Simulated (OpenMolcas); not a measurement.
**Multiconfigurational calculation for V⁴⁺**

System: V⁴⁺, among 2 point charges of −3 e at 2.26 Å, linear (D∞h), whose field is part of the energies.
Method: state-averaged SS-CASPT2, IPEA shift 0.25, imaginary shift 0.1 hartree, closed shells 3s 3p correlated, active space 1 electron in the shell 3d, basis ANO-RCC-VDZP, DKH2 scalar Hamiltonian, spin-orbit coupling by RASSI with atomic mean-field integrals (OpenMolcas).

### The input
```
&GATEWAY
Coord
1

V 0.0 0.0 0.0
Basis=ANO-RCC-VDZP
Group=XYZ
NoMove
AngMom=0.0 0.0 0.0
AMFI
XField
1 Angstrom 0
0.000000 0.000000 2.260000 -3.000000
&SEWARD
&RASSCF
FileOrb=start.orb
Symmetry=1
Spin=2
nActEl=1 0 0
Inactive=3 6
Ras2=5 0
CIRoot=5 5 1
SDav=5
CIMx=300
Iter=120 100
PrWF=0.3
OrbListing=Nothing
MaxOrb=0
>>> COPY $Project.JobIph JOB001
&RASSI
NrOfJobIphs=1 5
1 2 3 4 5
IphNames
JOB001
EJob
SpinOrbit
DIPRint=1.0
SOCoupling=1000.0
Subsets=2
Property=9
'ANGMOM' 1 'ANGMOM' 2 'ANGMOM' 3 'MLTPL  1' 1 'MLTPL  1' 2 'MLTPL  1' 3
'AMFI' 1 'AMFI' 2 'AMFI' 3
SOProperty=3
'ANGMOM' 1 'ANGMOM' 2 'ANGMOM' 3
>>> COPY JOB001 $Project.JobIph
&CASPT2
Multistate=5 1 2 3 4 5
NoMult
Frozen=2 3
IPEA=0.25
Imaginary=0.1
MaxIter=60
WThr=0.0 0.3 0.05
PrWF=0.5
NoMix
```

The file start.orb holds starting orbitals from an earlier step. A driver script formed the levels outside the program, from RASSI's spin-orbit matrix and the CASPT2 energies (for multi-state variants, the effective Hamiltonian), averaged over the components of each term or state. The log and the time are those of the CASPT2 step.

Command:
```bash
OMP_NUM_THREADS=1 MOLCAS_MEM=1689 MOLCAS_PROJECT=a pymolcas a.inp > a.log  # once for each step of the input, in one work folder
```

### Output (extracts)
```
--- CASPT2 ---
Orbital specifications:
      -----------------------

      Symmetry species                           1   2
                                                ag  au
      Frozen orbitals                            2   3
      Inactive orbitals                          1   3
      Active orbitals                            5   0
      Secondary orbitals                         7  13
      Deleted orbitals                           0   0
      Number of basis functions                 15  19
Type of calculation                        SS-CASPT2
      Fock operator                              state-specific
      IPEA shift                                 0.25
      Real shift                                 0.00
      Imaginary shift                            0.10
      The input orbitals will be transformed to quasi-canonical
Reference energy:        -950.3378044547
      E2 (Non-variational):      -0.1930227552
      Shift correction:          -0.0000663972
      E2 (Variational):          -0.1930891524
      Total energy:            -950.5308936070
      Residual norm:              0.0000003067
      Reference weight:           0.96640
      Contributions to the CASPT2 correlation energy
      Active & Virtual Only:          0.0000000001
      One Inactive Excited:          -0.0366250910
      Two Inactive Excited:          -0.1563976643
Reference energy:        -950.3378044547
      E2 (Non-variational):      -0.1930128849
      Shift correction:          -0.0000663803
      E2 (Variational):          -0.1930792653
      Total energy:            -950.5308837199
      Residual norm:              0.0000003066
      Reference weight:           0.96641
      Contributions to the CASPT2 correlation energy
      Active & Virtual Only:          0.0000000001
      One Inactive Excited:          -0.0366152207
      Two Inactive Excited:          -0.1563976643
::    CASPT2 Root  1     Total energy:   -950.53089361
::    CASPT2 Root  2     Total energy:   -950.53088372
::    CASPT2 Root  3     Total energy:   -950.49064527
::    CASPT2 Root  4     Total energy:   -950.49064527
::    CASPT2 Root  5     Total energy:   -950.47065783
```

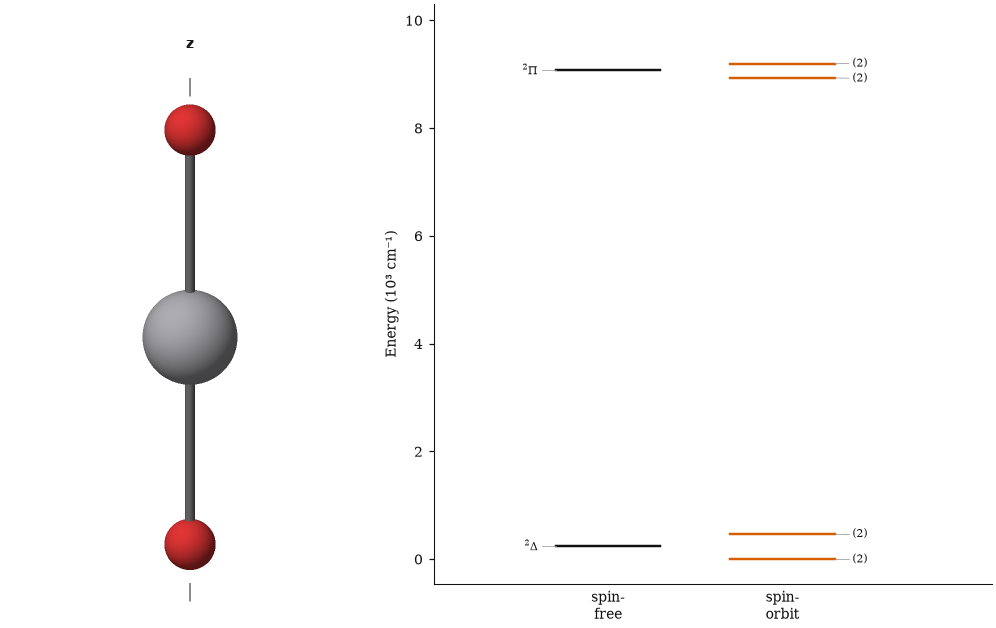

*V⁴⁺ (3d) among 2 point charges of −3 e at 2.26 Å, arranged as: linear (D∞h), with its levels. Labels give the representation in O, Td, D4 or D3 as the site allows (double group for half-integer spin) where it could be assigned and, in brackets, the degeneracy; spin-free states, where drawn, share the zero of the spin-orbit levels.*

The ground level is a Kramers doublet, 100 % from states of spin multiplicity 2. Its principal g values are 0.00, 0.00 and 2.00, easy-axis. The next level lies at 471 cm⁻¹. The lowest spin-free state is ²Δ, from the free-ion D term; of the same spin there follows at 8,830 cm⁻¹ (²Π) above it.

### Summary

- outcome: converged
- energy of the lowest spin-free term: −950.53089 hartree
- energy of the lowest spin-orbit level: −950.53198 hartree
- CASPT2 correlation energy: −0.1931 hartree
- largest spread among components of a term: 2.2 cm⁻¹
- lowest reference weight: 0.966
- hardware: 1 thread of AMD EPYC 7571, 16 GiB of memory available, shared host
- wall time: 1.3 s

### Remarks

Limits: point charges lack covalency, field too small at true ligand charges.
